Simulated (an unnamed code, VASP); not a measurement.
# Cross-check of TaP between VASP and the unnamed code

One calculation is typed for both programs; each brings its own data sets and cutoff. How far apart do they land?

Method: plane waves, with VASP 6.6.1 beside it; relaxation of cell and atoms at PBE, in the unnamed code.

## Step 1: Starting point

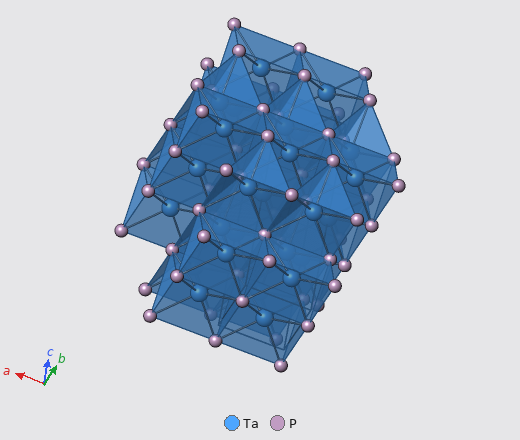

The starting structure, seen from a free direction (tantalum blue, phosphorus pink). 2×2×1 cells are drawn. This picture shows the conventional cell, with its axes. Some periodic images of atoms are drawn too.

Coordinates:

```
Ta P
1.0
    -1.66250    1.66250    5.70070
     1.66250   -1.66250    5.70070
     1.66250    1.66250   -5.70070
Ta P
2 2
Direct
  0.74958 0.74958 0.00000
  0.49958 0.99958 0.50000
  0.16642 0.16642 0.00000
  0.91642 0.41642 0.50000
```

## Step 2: VASP: relaxation of cell and atoms, PBE

The relaxed volume is the usual yardstick between codes: its relative difference is about their pressure difference at one cell divided by the bulk modulus.

Lines of VASP's logs that name or quote its potential files are left out.

Input file INCAR:

```
SYSTEM = TaP
PREC = Accurate
ENCUT = 450
EDIFF = 1E-07
NELM = 100
ISMEAR = 0
SIGMA = 0.05
LREAL = .FALSE.
ALGO = Normal
GGA = PE
NBANDS = 22
LASPH = .TRUE.
LORBIT = 11
LWAVE = .FALSE.
LCHARG = .FALSE.
KPAR = 8
IBRION = 2
NSW = 50
ISIF = 3
EDIFFG = -0.002
```

Input file POSCAR:

```
TaP
1.0
   -1.6624996000      1.6624996000      5.7006965200
    1.6624996000     -1.6624996000      5.7006965200
    1.6624996000      1.6624996000     -5.7006965200
Ta P
2 2
Direct
    0.7495844200      0.7495844200      0.0000000000
    0.4995844200      0.9995844200      0.5000000000
    0.1664175700      0.1664175700      0.0000000000
    0.9164175700      0.4164175700      0.5000000000
```

Input file KPOINTS:

```
Automatic mesh
0
Gamma
14 14 14
0 0 0
```

The projector-augmented-wave data sets are Ta_pv and P (PBE family, release 64).

Started as:

```console
$ mpirun -np 8 vasp_std
```

Numbers of over 12 decimals in the logs are rounded to 6 here.

The program printed:

```text
[banner, memory and clock lines left out]
running    8 mpi-ranks, on    1 nodes
 distrk:  each k-point on    1 cores,    8 groups
 distr:  one band on    1 cores,    1 groups

 POSCAR found type information on POSCAR TaP
 POSCAR found :  2 types and       4 ions
|                                                                             |
|           W    W    AA    RRRRR   N    N  II  N    N   GGGG   !!!           |
|           W    W   A  A   R    R  NN   N  II  NN   N  G    G  !!!           |
|           W    W  A    A  R    R  N N  N  II  N N  N  G       !!!           |
|           W WW W  AAAAAA  RRRRR   N  N N  II  N  N N  G  GGG   !            |
|           WW  WW  A    A  R   R   N   NN  II  N   NN  G    G                |
|           W    W  A    A  R    R  N    N  II  N    N   GGGG   !!!           |
|                                                                             |
|     For optimal performance we recommend to set                             |
|       NCORE = 2 up to number-of-cores-per-socket                            |
|     NCORE specifies how many cores store one orbital (NPAR=cpu/NCORE).      |
|     This setting can greatly improve the performance of VASP for DFT.       |
|     The default, NCORE=1 might be grossly inefficient on modern             |
|     multi-core architectures or massively parallel machines. Do your        |
|     Unfortunately you need to use the default for GW and RPA                |
|     calculations (for HF NCORE is supported but not extensively tested      |
|     yet).                                                                   |
|                                                                             |

 LDA part: xc-table for (Slater+PW92), standard interpolation
 POSCAR, INCAR and KPOINTS ok, starting setup
 FFT: planning ... GRIDC
 FFT: planning ... GRID_SOFT
 FFT: planning ... GRID
 WAVECAR not read
 entering main loop
       N       E                     dE             d eps       ncg     rms          rms(c)
DAV:   1     0.221100066048E+03    0.22110E+03   -0.15599E+04 10744   0.128E+03
DAV:   2    -0.306397609596E+02   -0.25174E+03   -0.24167E+03 12324   0.356E+02
DAV:   3    -0.401324726685E+02   -0.94927E+01   -0.92561E+01 14036   0.625E+01
DAV:   4    -0.402892782784E+02   -0.15681E+00   -0.15617E+00 13248   0.796E+00
DAV:   5    -0.402930400830E+02   -0.37618E-02   -0.37587E-02 13920   0.108E+00    0.253E+01
DAV:   6    -0.382865999568E+02    0.20064E+01   -0.63087E+00 13218   0.155E+01    0.114E+01
DAV:   7    -0.381994520020E+02    0.87148E-01   -0.59821E-01 15084   0.497E+00    0.352E+00
DAV:   8    -0.381825701674E+02    0.16882E-01   -0.55244E-02 13170   0.115E+00    0.297E-01
DAV:   9    -0.381821823612E+02    0.38781E-03   -0.48078E-03 13614   0.370E-01    0.152E-01
DAV:  10    -0.381822108263E+02   -0.28465E-04   -0.48185E-04 12914   0.188E-01    0.225E-02
DAV:  11    -0.381822039758E+02    0.68504E-05   -0.20978E-05 13618   0.384E-02    0.176E-02
DAV:  12    -0.381822004869E+02    0.34889E-05   -0.80372E-06 13074   0.217E-02    0.513E-03
DAV:  13    -0.381822005464E+02   -0.59489E-07   -0.38095E-07 12684   0.474E-03
   1 F= -.38182201E+02 E0= -.38181953E+02  d E =-.381822E+02
[...]
2 F= -.38173145E+02 E0= -.38172893E+02  d E =0.905595E-02
[...]
3 F= -.38185299E+02 E0= -.38185052E+02  d E =-.309850E-02
[...]
4 F= -.38185360E+02 E0= -.38185111E+02  d E =-.606670E-04
[...]
5 F= -.38185368E+02 E0= -.38185118E+02  d E =-.686829E-04
 curvature:  -0.65 expect dE=-0.241E-05 dE for cont linesearch -0.197E-08
 trial: gam= 0.02984 g(F)=  0.303E-05 g(S)=  0.657E-06 ort = 0.563E-06 (trialstep = 0.954E+00)
 search vector abs. value=  0.382E-05
 bond charge predicted
       N       E                     dE             d eps       ncg     rms          rms(c)
DAV:   1    -0.381853670427E+02    0.63039E-06   -0.35564E-04 10850   0.151E-01    0.690E-03
DAV:   2    -0.381853691142E+02   -0.20715E-05   -0.28784E-05 12518   0.418E-02    0.295E-03
DAV:   3    -0.381853689164E+02    0.19780E-06   -0.49561E-07 14100   0.555E-03    0.144E-03
DAV:   4    -0.381853688688E+02    0.47571E-07   -0.12670E-07  8884   0.254E-03
   6 F= -.38185369E+02 E0= -.38185119E+02  d E =-.113822E-05
 trial-energy change:   -0.000001  1 .order   -0.000001   -0.000004    0.000001
 step:   0.6786(harm=  0.6786)  dis= 0.00014  next Energy=   -38.185369 (dE=-0.126E-05)
 reached required accuracy - stopping structural energy minimisation
```

From OUTCAR (step 2):

```text
ion  position               nearest neighbor table
   1  0.750  0.750  0.000-   4 2.53   4 2.53   3 2.54   3 2.54   3 2.54   3 2.54   2 3.30   2 3.30
                             2 3.30   2 3.30
   2  0.500  1.000  0.500-   3 2.53   3 2.53   4 2.54   4 2.54   4 2.54   4 2.54   1 3.30   1 3.30
                             1 3.30   1 3.30
   3  0.166  0.166  0.000-   2 2.53   2 2.53   1 2.54   1 2.54   1 2.54   1 2.54
   4  0.916  0.416  0.500-   1 2.53   1 2.53   2 2.54   2 2.54   2 2.54   2 2.54

  LATTYP: Found a body centered tetragonal cell.
 ALAT       =     3.3249992000
 C/A-ratio  =     3.4289912130

 Subroutine GETGRP returns: Found  8 space group operations
 (whereof  4 operations were pure point group operations)

The static configuration has the point symmetry C_2v.
 The point group associated with its full space group is C_4v.

 Found    244 irreducible k-points:

   k-points           NKPTS =    244   k-points in BZ     NKDIM =    244   number of bands    NBANDS=     22

   dimension x,y,z NGX =    48 NGY =   48 NGZ =   48
   dimension x,y,z NGXF=    96 NGYF=   96 NGZF=   96

   ENCUT  =  450.0 eV  33.07 Ry    5.75 a.u.  10.67 10.67 10.67*2*pi/ulx,y,z

   NELECT =      32.0000    total number of electrons

 k-points in reciprocal lattice and weights: Automatic mesh
   0.00000000  0.00000000  0.00000000       0.000
   0.07142857  0.00000000  0.00000000       0.003
   0.14285714  0.00000000  0.00000000       0.003
   0.21428571  0.00000000  0.00000000       0.003
   0.28571429  0.00000000  0.00000000       0.003
   0.35714286  0.00000000 -0.00000000       0.003
   0.42857143  0.00000000  0.00000000       0.003
   0.50000000  0.00000000 -0.00000000       0.001
   0.07142857  0.07142857 -0.00000000       0.003
[...]
-0.42857143 -0.42857143  0.42857143       0.001
   0.50000000  0.50000000  0.50000000       0.000

 average (electrostatic) potential at core
       1 -35.2058       2 -35.2058       3 -80.8926       4 -80.8926

 E-fermi :   7.7963

 k-point     1 :       0.0000    0.0000    0.0000
  band No.  band energies     occupation
    ...
     12       5.2602      2.00000
     13       5.3321      2.00000
     14       5.8475      2.00000
     15       6.1600      2.00000
     16       6.1600      2.00000
     17       8.8201      0.00000
     18       9.7607      0.00000
     19      10.3680      0.00000
     20      10.9742      0.00000
     21      11.0916      0.00000
    ...

 k-point     2 :       0.0714    0.0000    0.0000
  band No.  band energies     occupation
    ...
     12       5.2076      2.00000
     13       5.4107      2.00000
     14       5.7152      2.00000
     15       6.1384      2.00000
     16       6.3050      2.00000
     17       8.6988      0.00000
     18       9.5653      0.00000
     19      10.3878      0.00000
     20      10.6592      0.00000
     21      11.2781      0.00000
    ...

 k-point     3 :       0.1429    0.0000    0.0000
  band No.  band energies     occupation
    ...
     12       5.0694      2.00000
     13       5.5119      2.00000
     14       5.7701      2.00000
     15       6.0395      2.00000
     16       6.5747      2.00000
     17       8.4803      0.00000
     18       9.2433      0.00000
     19       9.9636      0.00000
     20      10.5290      0.00000
     21      11.2869      0.00000
    ...

  Total        0.0009506      0.0009506     -0.0039102      0.0000000      0.0000000      0.0000000
  in kB        0.0239677      0.0239677     -0.0985873      0.0000000      0.0000000      0.0000000
  external PRESSURE =      -0.0168840 kB  Pullay stress =       0.0000000 kB

  energy-cutoff  :      450.00
  volume of cell :       63.55
      direct lattice vectors                 reciprocal lattice vectors
    -1.668586307  1.668586307  5.706045762     0.000000000  0.299654862  0.087626356
     1.668586307 -1.668586307  5.706045762     0.299654862  0.000000000  0.087626356
     1.668586307  1.668586307 -5.706045762     0.299654862  0.299654862  0.000000000

 POSITION                                       TOTAL-FORCE (eV/Angst)
 -----------------------------------------------------------------------------------
      1.66859      1.66859      2.84727        -0.000000      0.000000      0.001529
      1.66859     -0.00000      5.70029         0.000000     -0.000000      0.001529
      0.00000      0.00000      1.90019        -0.000000     -0.000000     -0.001529
      0.00000      1.66859      4.75321         0.000000      0.000000     -0.001529
 -----------------------------------------------------------------------------------
    total drift:                               -0.000000     -0.000000     -0.000003

  FREE ENERGIE OF THE ION-ELECTRON SYSTEM (eV)
  ---------------------------------------------------
  free  energy   TOTEN  =       -38.1853688688 eV

  energy  without entropy=      -38.1848698353  energy(sigma->0) =      -38.18511935

 reached required accuracy - stopping structural energy minimisation

 total charge
# of ion       s       p       d       tot
------------------------------------------
    1        0.289   6.189   2.401   8.878
    2        0.289   6.189   2.401   8.878
    3        1.010   1.562   0.000   2.572
    4        1.010   1.562   0.000   2.572
--------------------------------------------------
tot          2.598  15.500   4.802  22.900

[... 3 further parts left out ...]
```

CONTCAR:

```
TaP
   1.00000000000000
    -1.6685863068949995    1.6685863068949995    5.7060457620479745
     1.6685863068949995   -1.6685863068949995    5.7060457620479745
     1.6685863068949995    1.6685863068949995   -5.7060457620479745
  Ta              P
     2     2
Direct
     0.7494956238241210    0.7494956238241210    1.0000000000000000
     0.4994956238241209    0.9994956238241210    0.5000000000000000
     0.1665063661758770    0.1665063661758770    0.0000000000000000
     0.9165063661758770    0.4165063661758771    0.5000000000000000
```

The run keeps the 8 symmetry operations of its start, so it cannot find a distortion of lower symmetry.

## Step 3: unnamed code: relaxation of cell and atoms, PBE

The unnamed code runs on its default PAW (the set named soft_2) files.

The same cell, functional, mesh and smearing now go to the unnamed code, which takes its cutoff from its data sets.

Input file input.yaml:

```yaml
crystal:
  lattice:
    - [-1.6624996, 1.6624996, 5.70069652]
    - [1.6624996, -1.6624996, 5.70069652]
    - [1.6624996, 1.6624996, -5.70069652]
  atoms:
    - { symbol: Ta, position: [0.74958442, 0.74958442, 0.0] }
    - { symbol: Ta, position: [0.49958442, 0.99958442, 0.5] }
    - { symbol: P, position: [0.16641757, 0.16641757, 0.0] }
    - { symbol: P, position: [0.91641757, 0.41641757, 0.5] }
hamiltonian:
  xc: pbe
  pseudopotentials: { kind: paw }
kpoints:
  mp_grid: { grid: [14, 14, 14] }
scf:
  occupations: { method: gaussian, width: 0.05 }
relax:
  f_tol: 0.01
  max_steps: 60
  cell: { stress_tol: 0.05 }
output:
  forces: true
  stress: true
```

Started as:

```console
$ dft run input.yaml --threads 4 --pin off --max-ram 9216MiB --backend cpu --events-out ev --progress --plain --runs-dir out
```

The program printed:

```text
basis.fft_grid_basis auto: the FFT boxes are laid along the combinations [[1, 0, 1], [0, 1, 1], [0, 0, 1]] of the cell's own vectors, 3.325, 3.325 and 6.167 Å long. The dense box has 24×24×45 points. Along the cell's own vectors, as sized, it would have 45×45×45, 3.52 times as many. Of the 8 symmetry operations that the crystal satisfies within crystal.symmetry.tolerance (time reversal apart; of a slab, those that ke [...]
Engine: dft, aarch64-unknown-linux-gnu
Pseudopotentials: kind: paw
Pseudopotential: Ta, paw, valence charge 13, recommended cutoff 420 eV (normal), Ta.paw
Pseudopotential: P, paw, valence charge 5, recommended cutoff 420 eV (normal), P.paw
Functional definition: PBE
  parameter kappa = 0.804
  parameter beta = 0.066725
  exchange = pbe_x(kappa = kappa, mu = beta*pi^2/3)
  correlation = pbe_c(beta = beta)
Crystal: 4 atoms, lattice volume = 63.025 Å³
Basis set: ecut = 420 eV, 1215 PW (Γ), FFT grids on a1+a3, a2+a3, a3, exchange–correlation on 48×48×90 points (8 copies of the dense FFT grid, shifted against one another)
Bands: 22, of which v1, the nominal top of the filled ones, is band 18 counted from 1 (17 counted from 0)
Symmetry: 8 space group operations
Space group: I41md (ITA 109), of the structure as read, at distance tolerance 4.0e-5 Å
k-points: 244 of 2744 (time reversal used)
Non-local potential: Ta, projectors of the file, l = 0: 3, l = 1: 2, l = 2: 2, l = 3: 1
Non-local potential: P, projectors of the file, l = 0: 2, l = 1: 2, l = 2: 2
PAW form: soft (Blöchl's): semilocal exchange-correlation on the pseudo side does not see the compensation charge
PAW one-centre angular grid: Ta, 590 points (default); XC on 64 Gauss nodes
PAW one-centre angular grid: P, 110 points (default); XC on 64 Gauss nodes
Initial density: superposition of atomic densities (neutral atoms: chi_scale 0, normalization atom), corrected by the library's trained network
Initial wavefunctions: pseudopotential atomic-orbital guess
Functional: x = pbe(κ = 0.804, μ = 0.219515), c = pbe(β = 0.066725)
SCF iter   1: F=—  HF=-21379.710346 eV  |F-HF|=—  |Δ(HF+E_count)|=         —  Δρ=8.10e-3  dr2=3.53e-2  ethr=1.77e-3  ⟨swp⟩=6.0  Hψ=27544  notcnv=0
preconditioner: auto → Kerker (q_TF=auto, 2.485 Å⁻¹)  [metal: Δε(μ)=0.016 eV  Ē_g=7.235 eV  σ=0.050 eV  W_gap=0.18  n_scr=12 (ndim 8)  ℏωp=20.9 eV  f_vac=0.000  D(μ)=0.35/eV (n_scr^D=0)]
SCF iter   2: F=—  HF=-21379.706828 eV  |F-HF|=—  |Δ(HF+E_count)|=   3.52e-3  Δρ=4.31e-3  dr2=7.85e-3  ethr=9.80e-5  ⟨swp⟩=1.1  Hψ=7365  notcnv=0
SCF iter   3: F=—  HF=-21379.706832 eV  |F-HF|=—  |Δ(HF+E_count)|=   3.19e-6  Δρ=9.04e-4  dr2=3.72e-4  ethr=2.18e-5  ⟨swp⟩=2.1  Hψ=7109  notcnv=0
SCF iter   4: F=—  HF=-21379.706838 eV  |F-HF|=—  |Δ(HF+E_count)|=   6.09e-6  Δρ=1.26e-4  dr2=1.16e-5  ethr=1.03e-6  ⟨swp⟩=2.3  Hψ=7665  notcnv=0
SCF iter   5: F=—  HF=-21379.706836 eV  |F-HF|=—  |Δ(HF+E_count)|=   2.04e-6  Δρ=2.22e-5  dr2=2.82e-7  ethr=3.21e-8  ⟨swp⟩=2.0  Hψ=7695  notcnv=0
SCF iter   6: F=-21379.706836 eV  HF=-21379.706836 eV  |F-HF|=2.35e-9  |Δ(HF+E_count)|=   5.55e-8  Δρ=3.79e-6  dr2=8.92e-9  ethr=2.78e-10  ⟨swp⟩=4.2  Hψ=18994  notcnv=0
SCF 1 converged in 6 iterations: F = -21379.706836 eV  dr2 = 8.92e-9
  greatest PAW one-centre occupation: 0.999 electrons in one spin orbital (limit 2), on the Ta atom at site 1 (counted from 0), in its partial waves of l = 0
relax step   1: F+E_penalty+E_count = -21379.70683562 eV  Δ(F+E_penalty+E_count) = +0.000e0 eV  max|allowed force component| = 1.006e-2 eV/Å  Δτ_max = 0.0000 Å  P = +1.686 GPa  Ω = 63.025 Å³  (6 SCF iters, dr2 threshold 1.00e-7 eV, accepted)
[...]
relax step   2: F+E_penalty+E_count = -21379.70814287 eV  Δ(F+E_penalty+E_count) = -1.307e-3 eV  max|allowed force component| = 1.492e-2 eV/Å  Δτ_max = 0.0021 Å  P = -1.072 GPa  Ω = 63.832 Å³  energy of the carried Pulay correction = -2.471e-4 eV  (4 SCF iters, dr2 threshold 4.00e-7 eV, accepted)
[...]
relax step   3: F+E_penalty+E_count = -21379.70951534 eV  Δ(F+E_penalty+E_count) = -1.372e-3 eV  max|allowed force component| = 6.311e-4 eV/Å  Δτ_max = 0.0012 Å  P = -0.032 GPa  Ω = 63.526 Å³  energy of the carried Pulay correction = -1.539e-4 eV  (4 SCF iters, dr2 threshold 4.00e-7 eV, accepted)
[...]
relax step   4: F+E_penalty+E_count = -21379.70952312 eV  Δ(F+E_penalty+E_count) = -7.780e-6 eV  max|allowed force component| = 8.019e-4 eV/Å  Δτ_max = 0.0002 Å  P = +0.012 GPa  Ω = 63.510 Å³  energy of the carried Pulay correction = -1.488e-4 eV  (3 SCF iters, dr2 threshold 1.15e-8 eV, accepted)
[...]
relax step   5: F+E_penalty+E_count = -21379.70968119 eV  Δ(F+E_penalty+E_count) = -1.581e-4 eV  max|allowed force component| = 7.837e-4 eV/Å  Δτ_max = 0.0000 Å  P = +0.015 GPa  Ω = 63.510 Å³  stress off target by 3.14e-2 GPa  SCF on the basis re-selected at this cell (its energy is not comparable with the rows above)  (4 SCF iters)
basis re-selected at this cell: Δ(F+E_penalty+E_count) = -1.581e-4 eV, ΔP = +0.003 GPa vs the last step (what re-selecting the basis moved, of the pressure what is left beyond the Pulay correction that the steps carried, after the strain that the cell walked since its last selection, with what the two solves' SCF thresholds leave and, on support functions, any second-order correction that the steps lacked; it is no m [...]
SCF converged after 4 iterations
Free energy (F): -21379.709681 eV
Harris-Foulkes:  -21379.709681 eV  (|F-HF|=0.00e0)
Internal energy: -21379.709185 eV  (E = F + TS)
E sigma→0 (E₀):  -21379.709433 eV
Entropy (-TS):   -0.000496 eV (-0.124 meV/atom)
Fermi energy:    15.894611 eV
--- Per-component energies (eV) ---
  E_band       = -215.143265
  E_kinetic    = 879.220804
  E_local      = -1416.399116  (includes V_loc(G=0)·N_el)
  E_nonlocal   = 96.071581
  E_hartree    = 501.585287
  E_xc         = -564.028346
  E_vxc        = -535.185372  (∫ρ·V_xc dr)
  E_paw        = -17932.437138  (= ΣΔE_a)
  E_vpaw       = -242.022077  (= ΣTr[D̂ρ^β])
  E_aug_tail   = 0.000327  (compensation charges beyond the density's cutoff)
  E_ewald      = -2943.722585
  E_smearing   = -0.000496  (= −TS)
  E_closure    = 0.000000  (closes the sum)
  Σ components = -21379.709681   (vs F -21379.709681, Δ=0.00e0)
--- Forces (eV/Å), atoms counted from 1 ---
  atom   1  Ta    -0.00000000    -0.00000000     0.00078375
  atom   2  Ta     0.00000000     0.00000000     0.00078375
  atom   3  P     -0.00000000     0.00000000    -0.00078356
  atom   4  P      0.00000000    -0.00000000    -0.00078356
  max |Σ_I F_I| component: 3.94e-7 eV/Å
--- Stress (GPa, compression-positive) ---
        0.007334      -0.000000      -0.000000
       -0.000000       0.007334       0.000000
       -0.000000       0.000000       0.031385
  P = ⅓ Tr σ = 0.0154 GPa (0.154 kbar)
--- Relaxed structure (4 steps of the walk, 4 accepted, 1 SCFs on fresh bases) ---
  F+E_penalty+E_count = -21379.70968119 eV   max|allowed force component| = 7.837e-4 eV/Å   (the final SCF, on the basis selected at the relaxed cell)
  cell:  # Å, volume = 63.5098 Å³
    - [-1.668339, 1.668339, 5.704427]
    - [1.668339, -1.668339, 5.704427]
    - [1.668339, 1.668339, -5.704427]
  atoms:
    - { symbol: Ta, position: [0.749494, 0.749494, 0] }
    - { symbol: Ta, position: [0.499494, 0.999494, 0.500000] }
    - { symbol: P, position: [0.166508, 0.166508, 0] }
    - { symbol: P, position: [0.916508, 0.416508, 0.500000] }
```

Run time: 35 s. Hardware: 4 threads of Arm Neoverse V1, shared host; peak memory 0.65 GiB; 2.3 min of CPU time.

## Step 4: Side by side

Known differences besides the PAW data sets themselves: both relaxations stop at a tolerance, which leaves soft axes loose, and VASP keeps its plane-wave basis; the data sets hold 36 valence electrons in the unnamed code (default PAW (the set named soft_2) files) and 32 in VASP; the cutoff is 420 eV in the unnamed code and 450 eV in VASP; the unnamed code adds a Pulay correction to the stress that steers its cell, VASP none. Total energies have different zeros and are not compared.

Compared:

```
                                         quantity  unnamed  VASP  difference
                                      volume (Å³)   63.51  63.55     -0.06 %
edge a after relaxation, in the typed setting (Å)   6.173  6.175     -0.03 %
```

The walks stopped with 0.02 GPa left in the unnamed code and 0.00 GPa in VASP; each walk ends within a tolerance, so the volume difference is uncertain by about these residues over the bulk modulus, most in soft cells.

## Step 5: Results

* difference in volume (relaxation of cell and atoms, PBE): -0.058 %

What this shows: The difference in volume is -0.058 % (relaxation of cell and atoms, PBE), within the 1.2 % picked in this series as the mark of a large difference, as far as the stopping tolerances let one tell. Differences of this kind measure data sets and numerical settings, not the functional's error against experiment.

[Lines on the potential files, build, host, timing and source positions are cut from VASP's logs without a mark.]

[Logs are printed without paths, hosts, clocks, repeated set-up lines and the standing remarks that a program may print on its own settings, such as how far it seeks lower states.]

[Hosts, paths, dates, database ids (printed as entryN), source tags and the programs' standing remarks are cut or masked in the printed files.]
